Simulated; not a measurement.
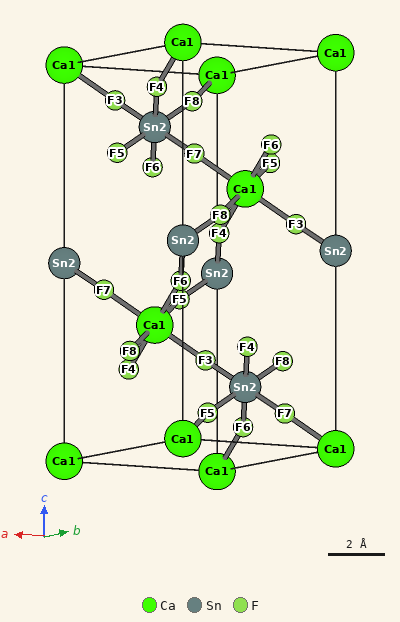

Fig. 1: The starting structure (ball-and-stick view of the cell 3 times as large as that of the calculation, set on its symmetry axes, seen at an oblique angle; atoms are numbered from 1 in the order of the input). An atom can appear more than once, as a periodic image.

Geometry relaxation of CaSnF6 (part 1 of 2)

The run: geometry relaxation of CaSnF6 (8 atoms in the cell). Method and program: DFT, PBE, plane waves, PAW, no spin polarisation.

The structure derives from a Materials Project entry. Figures and captions count atoms from 1; the log counts them from 0 in places.

Log:
```
Engine: dft, x86_64-unknown-linux-gnu
Pseudopotentials: kind: paw
Pseudopotential: Ca, paw, valence charge 10, recommended cutoff 420 eV (normal), Ca.paw
Pseudopotential: Sn, paw, valence charge 14, recommended cutoff 420 eV (normal), Sn.paw
Pseudopotential: F, paw, valence charge 7, recommended cutoff 420 eV (normal), F.paw
Functional definition: PBE
  parameter kappa = 0.804
  parameter beta = 0.06672455060314922
  exchange = pbe_x(kappa = kappa, mu = beta*pi^2/3)
  correlation = pbe_c(beta = beta)
Crystal: 8 atoms, lattice volume = 142.172 Å³
Basis set: ecut = 420 eV, 2759 PW (Γ), exchange–correlation on 80×80×80 points (8 copies of the dense FFT grid, shifted against one another)
Bands: 41, of which v1, the nominal top of the filled ones, is band 33 counted from 1 (32 counted from 0)
Symmetry: 6 space group operations
Space group: R-3 (ITA 148), of the structure as read, at distance tolerance 5.2e-5 Å
k-points: 40 of 216
Non-local potential: Ca, projectors of the file, l = 0: 3, l = 1: 2, l = 2: 2
Non-local potential: Sn, projectors of the file, l = 0: 2, l = 1: 2, l = 2: 2, l = 3: 2
Non-local potential: F, projectors of the file, l = 0: 2, l = 1: 2, l = 2: 1
PAW form: soft (Blöchl's): semilocal exchange-correlation on the pseudo side does not see the compensation charge
PAW one-centre angular grid: Ca, 110 points (default); XC on 64 Gauss nodes
PAW one-centre angular grid: Sn, 590 points (default); XC on 64 Gauss nodes
PAW one-centre angular grid: F, 110 points (default); XC on 64 Gauss nodes
Initial density: superposition of atomic densities (neutral atoms: chi_scale 0, normalization atom), corrected by the library's trained network
Initial wavefunctions: pseudopotential atomic-orbital guess
Functional: x = pbe(κ = 0.804, μ = 0.2195149727645171), c = pbe(β = 0.06672455060314922)
SCF iter   1: F=—  HF=-12699.113964 eV  |F-HF|=—  |Δ(HF+E_count)|=         —  Δρ=1.02e-3  dr2=2.69e-3  ethr=1.77e-3  ⟨swp⟩=9.4  Hψ=8727  notcnv=0  defer=4
preconditioner: auto → Resta (q_TF=auto, 2.401 Å⁻¹)  ε∞=2.8  [insulator: Δε(μ)=5.752 eV  Ē_g=18.733 eV  σ=0.020 eV  W_gap=1.00  n_scr=26 (ndim 8)  ℏωp=24.9 eV  f_vac=0.312  D(μ)=0.00/eV (n_scr^D=0)  ε∞_Penn≈2.8]
SCF iter   2: F=—  HF=-12699.115042 eV  |F-HF|=—  |Δ(HF+E_count)|=   1.08e-3  Δρ=5.70e-4  dr2=5.01e-4  ethr=4.07e-6  ⟨swp⟩=2.3  Hψ=3476  notcnv=0  defer=98
SCF iter   3: F=—  HF=-12699.115063 eV  |F-HF|=—  |Δ(HF+E_count)|=   2.09e-5  Δρ=1.48e-4  dr2=3.21e-5  ethr=7.59e-7  ⟨swp⟩=2.0  Hψ=2142  notcnv=0  defer=98
SCF iter   4: F=—  HF=-12699.115038 eV  |F-HF|=—  |Δ(HF+E_count)|=   2.53e-5  Δρ=6.56e-5  dr2=4.31e-6  ethr=4.86e-8  ⟨swp⟩=2.4  Hψ=2604  notcnv=0  defer=98
SCF iter   5: F=—  HF=-12699.115038 eV  |F-HF|=—  |Δ(HF+E_count)|=   4.63e-7  Δρ=2.44e-5  dr2=9.41e-7  ethr=6.53e-9  ⟨swp⟩=2.0  Hψ=2644  notcnv=0  defer=98
SCF iter   6: F=-12699.115037 eV  HF=-12699.115037 eV  |F-HF|=1.51e-8  |Δ(HF+E_count)|=   1.13e-7  Δρ=4.80e-6  dr2=7.62e-8  ethr=1.52e-10  ⟨swp⟩=3.7  Hψ=6420  notcnv=0
SCF 1 converged in 6 iterations: F = -12699.115037 eV  dr2 = 7.62e-8
  greatest PAW one-centre occupation: 0.997 electrons in one spin orbital (limit 2), on the Sn atom at site 1 (counted from 0), in its partial waves of l = 2
relax step   1: F+E_penalty+E_count = -12699.11503744 eV  Δ(F+E_penalty+E_count) = +0.000e0 eV  max|allowed force component| = 2.482e-1 eV/Å  Δτ_max = 0.0000 Å  P = +2.622 GPa  Ω = 142.172 Å³  (6 SCF iters, dr2 threshold 1.00e-7 eV, accepted)
Crystal: 8 atoms, lattice volume = 145.771 Å³
Basis set: ecut = 420 eV, 2801 PW (Γ), exchange–correlation on 80×80×80 points (8 copies of the dense FFT grid, shifted against one another)
Initial density: handed on by an earlier stage of this run
Initial wavefunctions: those handed on with the density
iter 1 solved again at ethr=1.41e-5 eV; its pass at ethr=3.10e-3 eV (dr2=9.30e-3 eV) is discarded
SCF iter   1: F=—  HF=-12699.140801 eV  |F-HF|=—  |Δ(HF+E_count)|=         —  Δρ=2.27e-3  dr2=8.90e-3  ethr=1.41e-5  ⟨swp⟩=3.0  Hψ=8252  notcnv=0
preconditioner: auto → Resta (q_TF=auto, 2.391 Å⁻¹)  ε∞=2.8  [insulator: Δε(μ)=5.546 eV  Ē_g=18.569 eV  σ=0.020 eV  W_gap=1.00  n_scr=26 (ndim 8)  ℏωp=24.6 eV  f_vac=0.324  D(μ)=0.00/eV (n_scr^D=0)  ε∞_Penn≈2.8]
SCF iter   2: F=—  HF=-12699.137512 eV  |F-HF|=—  |Δ(HF+E_count)|=   3.29e-3  Δρ=1.01e-3  dr2=2.58e-3  ethr=1.35e-5  ⟨swp⟩=2.5  Hψ=3025  notcnv=0
SCF iter   3: F=—  HF=-12699.136341 eV  |F-HF|=—  |Δ(HF+E_count)|=   1.17e-3  Δρ=4.91e-4  dr2=3.39e-4  ethr=3.91e-6  ⟨swp⟩=2.3  Hψ=3065  notcnv=0  defer=1
SCF iter   4: F=—  HF=-12699.136198 eV  |F-HF|=—  |Δ(HF+E_count)|=   1.44e-4  Δρ=2.15e-4  dr2=4.76e-5  ethr=5.14e-7  ⟨swp⟩=2.0  Hψ=2893  notcnv=0  defer=1
SCF iter   5: F=—  HF=-12699.136184 eV  |F-HF|=—  |Δ(HF+E_count)|=   1.43e-5  Δρ=3.83e-5  dr2=2.78e-6  ethr=7.22e-8  ⟨swp⟩=2.1  Hψ=2406  notcnv=0  defer=1
SCF iter   6: F=-12699.136183 eV  HF=-12699.136183 eV  |F-HF|=5.15e-8  |Δ(HF+E_count)|=   4.66e-7  Δρ=8.76e-6  dr2=1.32e-7  ethr=1.21e-9  ⟨swp⟩=4.9  Hψ=5562  notcnv=0
SCF 2 converged in 6 iterations: F = -12699.136183 eV  dr2 = 1.32e-7
[... from here on the iterations of each SCF are left out, up to the last one ...]
relax step   2: F+E_penalty+E_count = -12699.13618312 eV  Δ(F+E_penalty+E_count) = -2.115e-2 eV  max|allowed force component| = 2.825e-2 eV/Å  Δτ_max = 0.0057 Å  P = +0.357 GPa  Ω = 145.771 Å³  energy of the carried Pulay correction = -1.222e-2 eV  (6 SCF iters, dr2 threshold 8.00e-7 eV, accepted)
Crystal: 8 atoms, lattice volume = 146.494 Å³
preconditioner: auto → Resta (q_TF=auto, 2.389 Å⁻¹)  ε∞=2.8  [insulator: Δε(μ)=5.499 eV  Ē_g=18.526 eV  σ=0.020 eV  W_gap=1.00  n_scr=26 (ndim 8)  ℏωp=24.5 eV  f_vac=0.322  D(μ)=0.00/eV (n_scr^D=0)  ε∞_Penn≈2.8]
SCF 3 converged in 4 iterations: F = -12699.134555 eV  dr2 = 2.16e-7
relax step   3: F+E_penalty+E_count = -12699.13455517 eV  Δ(F+E_penalty+E_count) = +1.628e-3 eV  max|allowed force component| = 4.761e-3 eV/Å  Δτ_max = 0.0038 Å  P = +0.003 GPa  Ω = 146.494 Å³  energy of the carried Pulay correction = -1.464e-2 eV  (4 SCF iters, dr2 threshold 3.24e-7 eV, accepted)
Crystal: 8 atoms, lattice volume = 146.681 Å³
Basis set: ecut = 420 eV, 2813 PW (Γ), exchange–correlation on 80×80×80 points (8 copies of the dense FFT grid, shifted against one another)
preconditioner: auto → Resta (q_TF=auto, 2.388 Å⁻¹)  ε∞=2.8  [insulator: Δε(μ)=5.493 eV  Ē_g=18.520 eV  σ=0.020 eV  W_gap=1.00  n_scr=26 (ndim 8)  ℏωp=24.5 eV  f_vac=0.323  D(μ)=0.00/eV (n_scr^D=0)  ε∞_Penn≈2.8]
SCF 4 converged in 7 iterations: F = -12699.134047 eV  dr2 = 3.21e-11
relax step   4: F+E_penalty+E_count = -12699.13404747 eV  Δ(F+E_penalty+E_count) = +5.077e-4 eV  max|allowed force component| = 5.287e-3 eV/Å  Δτ_max = 0.0042 Å  P = -0.028 GPa  Ω = 146.681 Å³  energy of the carried Pulay correction = -1.527e-2 eV  (7 SCF iters, accepted)
Crystal: 8 atoms, lattice volume = 147.117 Å³
Basis set: ecut = 420 eV, 2831 PW (Γ), exchange–correlation on 80×80×80 points (8 copies of the dense FFT grid, shifted against one another)
preconditioner: auto → Resta (q_TF=auto, 2.387 Å⁻¹)  ε∞=2.7  [insulator: Δε(μ)=5.499 eV  Ē_g=18.525 eV  σ=0.020 eV  W_gap=1.00  n_scr=26 (ndim 8)  ℏωp=24.5 eV  f_vac=0.324  D(μ)=0.00/eV (n_scr^D=0)  ε∞_Penn≈2.7]
SCF 5 converged in 7 iterations: F = -12699.132890 eV  dr2 = 1.47e-10
relax step   5: F+E_penalty+E_count = -12699.13289027 eV  Δ(F+E_penalty+E_count) = +1.157e-3 eV  max|allowed force component| = 1.608e-3 eV/Å  Δτ_max = 0.0160 Å  P = +0.003 GPa  Ω = 147.117 Å³  energy of the carried Pulay correction = -1.672e-2 eV  (7 SCF iters, dr2 threshold 1.75e-9 eV, accepted)
Crystal: 8 atoms, lattice volume = 147.466 Å³
preconditioner: auto → Resta (q_TF=auto, 2.386 Å⁻¹)  ε∞=2.7  [insulator: Δε(μ)=5.498 eV  Ē_g=18.525 eV  σ=0.020 eV  W_gap=1.00  n_scr=26 (ndim 8)  ℏωp=24.5 eV  f_vac=0.326  D(μ)=0.00/eV (n_scr^D=0)  ε∞_Penn≈2.7]
SCF 6 converged in 7 iterations: F = -12699.131792 eV  dr2 = 5.44e-11
relax step   6: F+E_penalty+E_count = -12699.13179249 eV  Δ(F+E_penalty+E_count) = +1.098e-3 eV  max|allowed force component| = 3.061e-4 eV/Å  Δτ_max = 0.0110 Å  P = -0.005 GPa  Ω = 147.466 Å³  energy of the carried Pulay correction = -1.788e-2 eV  (7 SCF iters, accepted)
Basis set: ecut = 420 eV, 2831 PW (Γ), exchange–correlation on 90×90×90 points (8 copies of the dense FFT grid, shifted against one another)
Initial wavefunctions: pseudopotential atomic-orbital guess (no wavefunctions were taken with the density)
preconditioner: auto → Resta (q_TF=auto, 2.386 Å⁻¹)  ε∞=2.7  [insulator: Δε(μ)=5.495 eV  Ē_g=18.521 eV  σ=0.020 eV  W_gap=1.00  n_scr=26 (ndim 8)  ℏωp=24.5 eV  f_vac=0.324  D(μ)=0.00/eV (n_scr^D=0)  ε∞_Penn≈2.7]
SCF 7 converged in 5 iterations: F = -12699.154236 eV  dr2 = 7.64e-11
relax step   7: F+E_penalty+E_count = -12699.15423637 eV  Δ(F+E_penalty+E_count) = -2.244e-2 eV  max|allowed force component| = 2.252e-4 eV/Å  Δτ_max = 0.0000 Å  P = +0.282 GPa  Ω = 147.466 Å³  stress off target by 2.95e-1 GPa  SCF on the basis re-selected at this cell (its energy is not comparable with the rows above)  (5 SCF iters)
basis re-selected at this cell: Δ(F+E_penalty+E_count) = -2.244e-2 eV, ΔP = +0.287 GPa vs the last step (what re-selecting the basis moved, of the pressure what is left beyond the Pulay correction that the steps carried, after the strain that the cell walked since its last selection, with what the two solves' SCF thresholds leave and, on support functions, any second-order correction that the steps lacked; it is no measure of the basis error at this ecutwfc). The dense FFT grid was sized anew with the basis: this SCF ran on 45×45×45 points, the steps before it on 40×40×40, so part of this shift can come from that change (see relax.cell in the input reference). This SCF's stress stands 2.95e-1 GPa from its target on what of the cell is left free (relax.cell.stress_tol is 5.00e-2 GPa) and its largest allowed force component is 2.25e-4 eV/Å (relax.f_tol is 5.00e-3 eV/Å): not within both, so this SCF does not close the relaxation
Crystal: 8 atoms, lattice volume = 150.050 Å³
Basis set: ecut = 420 eV, 2909 PW (Γ), exchange–correlation on 90×90×90 points (8 copies of the dense FFT grid, shifted against one another)
preconditioner: auto → Resta (q_TF=auto, 2.379 Å⁻¹)  ε∞=2.7  [insulator: Δε(μ)=5.486 eV  Ē_g=18.506 eV  σ=0.020 eV  W_gap=1.00  n_scr=26 (ndim 8)  ℏωp=24.3 eV  f_vac=0.333  D(μ)=0.00/eV (n_scr^D=0)  ε∞_Penn≈2.7]
SCF 8 converged in 6 iterations: F = -12699.148312 eV  dr2 = 8.42e-8
relax step   8: F+E_penalty+E_count = -12699.14831188 eV  Δ(F+E_penalty+E_count) = +5.924e-3 eV  max|allowed force component| = 8.008e-3 eV/Å  Δτ_max = 0.0631 Å  P = +0.022 GPa  Ω = 150.050 Å³  energy of the carried Pulay correction = -9.063e-3 eV  (6 SCF iters, dr2 threshold 2.17e-7 eV, accepted)
Crystal: 8 atoms, lattice volume = 151.651 Å³
Basis set: ecut = 420 eV, 2921 PW (Γ), exchange–correlation on 90×90×90 points (8 copies of the dense FFT grid, shifted against one another)
preconditioner: auto → Resta (q_TF=auto, 2.375 Å⁻¹)  ε∞=2.7  [insulator: Δε(μ)=5.444 eV  Ē_g=18.477 eV  σ=0.020 eV  W_gap=1.00  n_scr=26 (ndim 8)  ℏωp=24.1 eV  f_vac=0.338  D(μ)=0.00/eV (n_scr^D=0)  ε∞_Penn≈2.7]
SCF 9 converged in 8 iterations: F = -12699.141463 eV  dr2 = 2.32e-10
relax step   9: F+E_penalty+E_count = -12699.14146253 eV  Δ(F+E_penalty+E_count) = +6.849e-3 eV  max|allowed force component| = 4.825e-2 eV/Å  Δτ_max = 0.0491 Å  P = -0.209 GPa  Ω = 151.651 Å³  energy of the carried Pulay correction = -1.517e-2 eV  (8 SCF iters, dr2 threshold 4.01e-9 eV, rejected (line search))
Crystal: 8 atoms, lattice volume = 150.730 Å³
preconditioner: auto → Resta (q_TF=auto, 2.377 Å⁻¹)  ε∞=2.7  [insulator: Δε(μ)=5.458 eV  Ē_g=18.480 eV  σ=0.020 eV  W_gap=1.00  n_scr=26 (ndim 8)  ℏωp=24.2 eV  f_vac=0.333  D(μ)=0.00/eV (n_scr^D=0)  ε∞_Penn≈2.7]
SCF 10 converged in 8 iterations: F = -12699.146164 eV  dr2 = 5.00e-11
relax step  10: F+E_penalty+E_count = -12699.14616369 eV  Δ(F+E_penalty+E_count) = +2.148e-3 eV  max|allowed force component| = 2.065e-3 eV/Å  Δτ_max = 0.0229 Å  P = -0.014 GPa  Ω = 150.730 Å³  energy of the carried Pulay correction = -1.161e-2 eV  (8 SCF iters, accepted)
Crystal: 8 atoms, lattice volume = 151.410 Å³
preconditioner: auto → Resta (q_TF=auto, 2.376 Å⁻¹)  ε∞=2.7  [insulator: Δε(μ)=5.465 eV  Ē_g=18.487 eV  σ=0.020 eV  W_gap=1.00  n_scr=26 (ndim 8)  ℏωp=24.1 eV  f_vac=0.337  D(μ)=0.00/eV (n_scr^D=0)  ε∞_Penn≈2.7]
SCF 11 converged in 8 iterations: F = -12699.143670 eV  dr2 = 1.98e-11
relax step  11: F+E_penalty+E_count = -12699.14367015 eV  Δ(F+E_penalty+E_count) = +2.494e-3 eV  max|allowed force component| = 6.755e-3 eV/Å  Δτ_max = 0.0265 Å  P = -0.036 GPa  Ω = 151.410 Å³  energy of the carried Pulay correction = -1.423e-2 eV  (8 SCF iters, accepted)
Crystal: 8 atoms, lattice volume = 151.365 Å³
preconditioner: auto → Resta (q_TF=auto, 2.376 Å⁻¹)  ε∞=2.7  [insulator: Δε(μ)=5.471 eV  Ē_g=18.488 eV  σ=0.020 eV  W_gap=1.00  n_scr=26 (ndim 8)  ℏωp=24.1 eV  f_vac=0.337  D(μ)=0.00/eV (n_scr^D=0)  ε∞_Penn≈2.7]
SCF 12 converged in 5 iterations: F = -12699.143857 eV  dr2 = 2.84e-9
relax step  12: F+E_penalty+E_count = -12699.14385664 eV  Δ(F+E_penalty+E_count) = -1.865e-4 eV  max|allowed force component| = 9.981e-3 eV/Å  Δτ_max = 0.0015 Å  P = +0.031 GPa  Ω = 151.365 Å³  energy of the carried Pulay correction = -1.405e-2 eV  (5 SCF iters, dr2 threshold 7.11e-9 eV, accepted)
Crystal: 8 atoms, lattice volume = 151.375 Å³
preconditioner: auto → Resta (q_TF=auto, 2.376 Å⁻¹)  ε∞=2.7  [insulator: Δε(μ)=5.465 eV  Ē_g=18.485 eV  σ=0.020 eV  W_gap=1.00  n_scr=26 (ndim 8)  ℏωp=24.1 eV  f_vac=0.337  D(μ)=0.00/eV (n_scr^D=0)  ε∞_Penn≈2.7]
SCF 13 converged in 5 iterations: F = -12699.143839 eV  dr2 = 4.50e-10
relax step  13: F+E_penalty+E_count = -12699.14383863 eV  Δ(F+E_penalty+E_count) = +1.801e-5 eV  max|allowed force component| = 1.889e-4 eV/Å  Δτ_max = 0.0008 Å  P = +0.001 GPa  Ω = 151.375 Å³  energy of the carried Pulay correction = -1.409e-2 eV  (5 SCF iters, dr2 threshold 6.23e-9 eV, accepted)
preconditioner: auto → Resta (q_TF=auto, 2.376 Å⁻¹)  ε∞=2.7  [insulator: Δε(μ)=5.464 eV  Ē_g=18.484 eV  σ=0.020 eV  W_gap=1.00  n_scr=26 (ndim 8)  ℏωp=24.1 eV  f_vac=0.337  D(μ)=0.00/eV (n_scr^D=0)  ε∞_Penn≈2.7]
SCF 14 converged in 6 iterations: F = -12699.159420 eV  dr2 = 1.72e-11
relax step  14: F+E_penalty+E_count = -12699.15941963 eV  Δ(F+E_penalty+E_count) = -1.558e-2 eV  max|allowed force component| = 2.028e-4 eV/Å  Δτ_max = 0.0000 Å  P = +0.087 GPa  Ω = 151.375 Å³  stress off target by 1.19e-1 GPa  SCF on the basis re-selected at this cell (its energy is not comparable with the rows above)  (6 SCF iters)
basis re-selected at this cell: Δ(F+E_penalty+E_count) = -1.558e-2 eV, ΔP = +0.086 GPa vs the last step (what re-selecting the basis moved, of the pressure what is left beyond the Pulay correction that the steps carried, after the strain that the cell walked since its last selection, with what the two solves' SCF thresholds leave and, on support functions, any second-order correction that the steps lacked; it is no measure of the basis error at this ecutwfc). This SCF's stress stands 1.19e-1 GPa from its target on what of the cell is left free (relax.cell.stress_tol is 5.00e-2 GPa) and its largest allowed force component is 2.03e-4 eV/Å (relax.f_tol is 5.00e-3 eV/Å): not within both, so this SCF does not close the relaxation
Crystal: 8 atoms, lattice volume = 151.972 Å³
preconditioner: auto → Resta (q_TF=auto, 2.374 Å⁻¹)  ε∞=2.7  [insulator: Δε(μ)=5.461 eV  Ē_g=18.481 eV  σ=0.020 eV  W_gap=1.00  n_scr=26 (ndim 8)  ℏωp=24.1 eV  f_vac=0.339  D(μ)=0.00/eV (n_scr^D=0)  ε∞_Penn≈2.7]
SCF 15 converged in 6 iterations: F = -12699.157876 eV  dr2 = 1.93e-8
relax step  15: F+E_penalty+E_count = -12699.15787638 eV  Δ(F+E_penalty+E_count) = +1.543e-3 eV  max|allowed force component| = 1.528e-3 eV/Å  Δτ_max = 0.0165 Å  P = +0.011 GPa  Ω = 151.972 Å³  energy of the carried Pulay correction = -1.949e-3 eV  (6 SCF iters, dr2 threshold 3.52e-8 eV, accepted)
iter 1 solved again at ethr=8.23e-8 eV; its pass at ethr=3.10e-3 eV (dr2=5.43e-5 eV) is discarded
SCF iter   1: F=—  HF=-12699.159434 eV  |F-HF|=—  |Δ(HF+E_count)|=         —  Δρ=5.05e-5  dr2=3.22e-7  ethr=8.23e-8  ⟨swp⟩=3.9  Hψ=13943  notcnv=0
preconditioner: auto → Resta (q_TF=auto, 2.374 Å⁻¹)  ε∞=2.7  [insulator: Δε(μ)=5.457 eV  Ē_g=18.475 eV  σ=0.020 eV  W_gap=1.00  n_scr=26 (ndim 8)  ℏωp=24.1 eV  f_vac=0.338  D(μ)=0.00/eV (n_scr^D=0)  ε∞_Penn≈2.7]
SCF iter   2: F=—  HF=-12699.159634 eV  |F-HF|=—  |Δ(HF+E_count)|=   2.00e-4  Δρ=2.45e-5  dr2=8.43e-8  ethr=4.89e-10  ⟨swp⟩=2.0  Hψ=3130  notcnv=0
SCF iter   3: F=—  HF=-12699.159663 eV  |F-HF|=—  |Δ(HF+E_count)|=   2.94e-5  Δρ=5.59e-6  dr2=1.01e-8  ethr=1.28e-10  ⟨swp⟩=2.0  Hψ=2388  notcnv=0
SCF iter   4: F=—  HF=-12699.159664 eV  |F-HF|=—  |Δ(HF+E_count)|=   8.14e-7  Δρ=4.92e-7  dr2=2.44e-10  ethr=1.52e-11  ⟨swp⟩=2.9  Hψ=2903  notcnv=0
SCF iter   5: F=-12699.159664 eV  HF=-12699.159664 eV  |F-HF|=1.71e-10  |Δ(HF+E_count)|=  1.64e-10  Δρ=1.45e-7  dr2=3.15e-11  ethr=1.00e-12  ⟨swp⟩=5.0  Hψ=5565  notcnv=0
SCF 16 converged in 5 iterations: F = -12699.159664 eV  dr2 = 3.15e-11
relax step  16: F+E_penalty+E_count = -12699.15966371 eV  Δ(F+E_penalty+E_count) = -1.787e-3 eV  max|allowed force component| = 1.583e-3 eV/Å  Δτ_max = 0.0000 Å  P = +0.017 GPa  Ω = 151.972 Å³  stress off target by 3.25e-2 GPa  SCF on the basis re-selected at this cell (its energy is not comparable with the rows above)  (5 SCF iters)
```

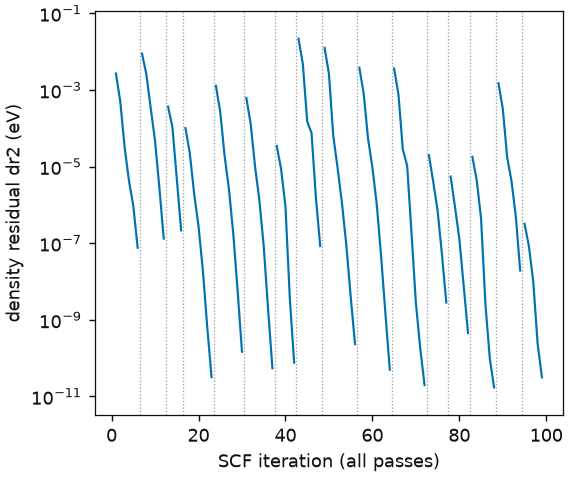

Fig. 2: Convergence of the self-consistent field: density residual dr2 against the SCF iteration. The dotted lines part the SCF passes of the relaxation: geometry steps, rejected trials and re-solves on a re-selected basis. The 16 passes take 4 to 8 iterations each, 99 in all.

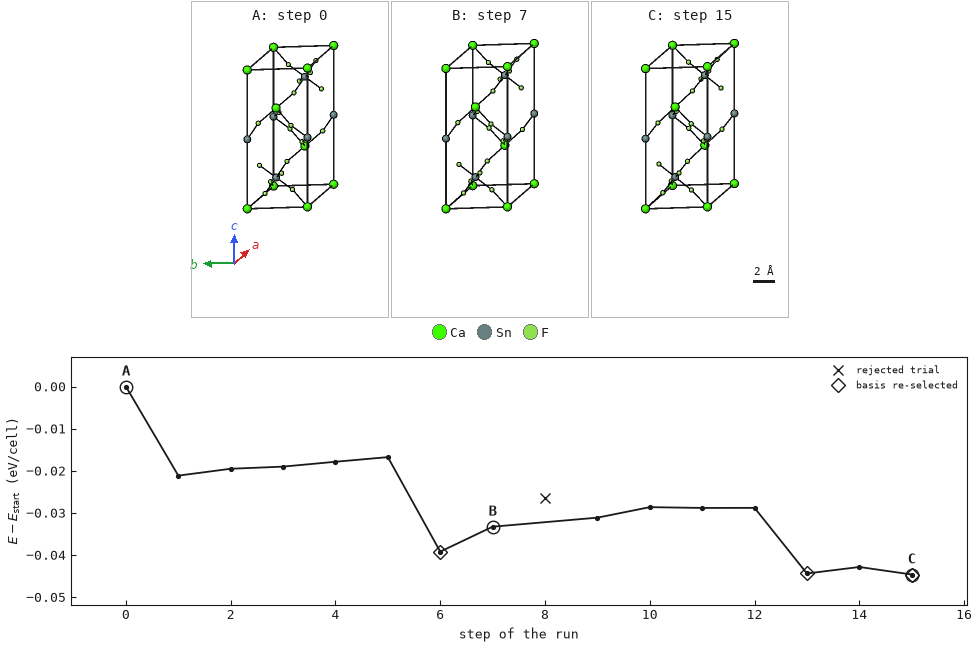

Fig. 3: Frames of the relaxation (ball-and-stick view of the cell 3 times as large as that of the calculation, set on its symmetry axes, seen at an oblique angle) above the curves, on which the letters mark them (the first geometry is step 0 here and step 1 in the log).

The PBE relaxation behind this (8 atoms in its input) took 25 s of wall time on 4 threads of Intel Xeon 6975P-C (Granite Rapids), with a peak memory of 0.69 GiB. Command: `dft run input.yaml --threads 4 --pin off --max-ram 5529MiB --backend cpu --events-out ev --progress --plain --runs-dir out`. The host was shared, and the program was a development build.
